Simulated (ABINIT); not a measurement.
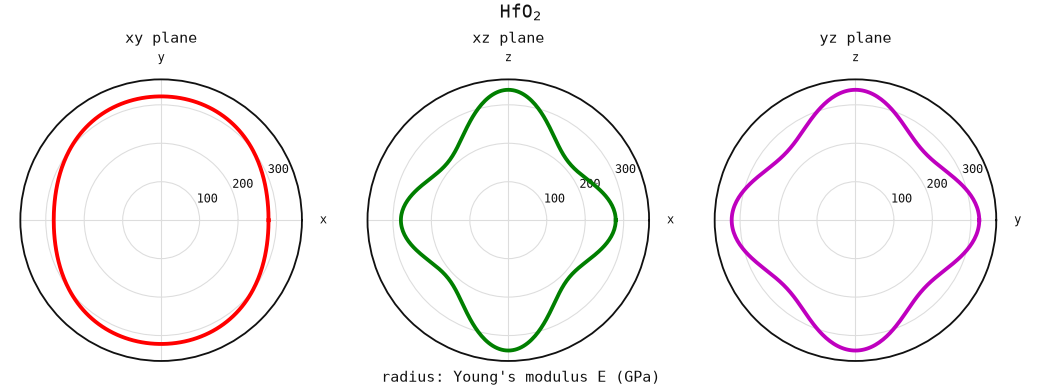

The picture above shows the Young's modulus as a function of direction in the xy, xz and yz planes for HfO₂, space group Pca2_1 (No. 29).

The given structure:
```yaml
crystal:
  lattice:
    - [5.27988, 0.00000, 0.00000]
    - [0.00000, 5.05323, 0.00000]
    - [0.00000, 0.00000, 5.08564]
  atoms:
    - { symbol: Hf, position: [0.03247, 0.26604, 0.23959] }
    - { symbol: Hf, position: [0.46753, 0.26604, 0.73959] }
    - { symbol: Hf, position: [0.53247, 0.73396, 0.23959] }
    - { symbol: Hf, position: [0.96753, 0.73396, 0.73959] }
    - { symbol: O, position: [0.36501, 0.06688, 0.38353] }
    - { symbol: O, position: [0.13499, 0.06688, 0.88353] }
    - { symbol: O, position: [0.72814, 0.46351, 0.48988] }
    - { symbol: O, position: [0.77186, 0.46351, 0.98988] }
    - { symbol: O, position: [0.27186, 0.53649, 0.98988] }
    - { symbol: O, position: [0.22814, 0.53649, 0.48988] }
    - { symbol: O, position: [0.86501, 0.93312, 0.38353] }
    - { symbol: O, position: [0.63499, 0.93312, 0.88353] }
```

Calculation (ABINIT 10.8.3): plane-wave DFT, no spin polarisation; elastic constants in Voigt order on the axes of the given cell. Level: PBE.

| setting | value |
| --- | --- |
| k mesh | 4×4×4 |
| occupations | fixed |
| potentials | PseudoDojo NC SR PBE v0.4.1 standard |
| wave cutoff | 1143 eV |
| program settings | cutoff over hint 1 |

How anisotropic is Young's modulus?

Answer. Over all directions E runs from 217 to 339 GPa, a ratio of 1.56.

What is E along the Cartesian axes and along their diagonal?

Answer. E is 279 GPa along x, 322 GPa along y and 339 GPa along z, and 239 GPa along the body diagonal x + y + z.

Timing: the PBE elastic-constant run behind this (12 atoms in its input) took 4.6 h on 4 MPI ranks of Intel Xeon Platinum 8259CL (Skylake/Cascade Lake). The host was shared with other jobs.
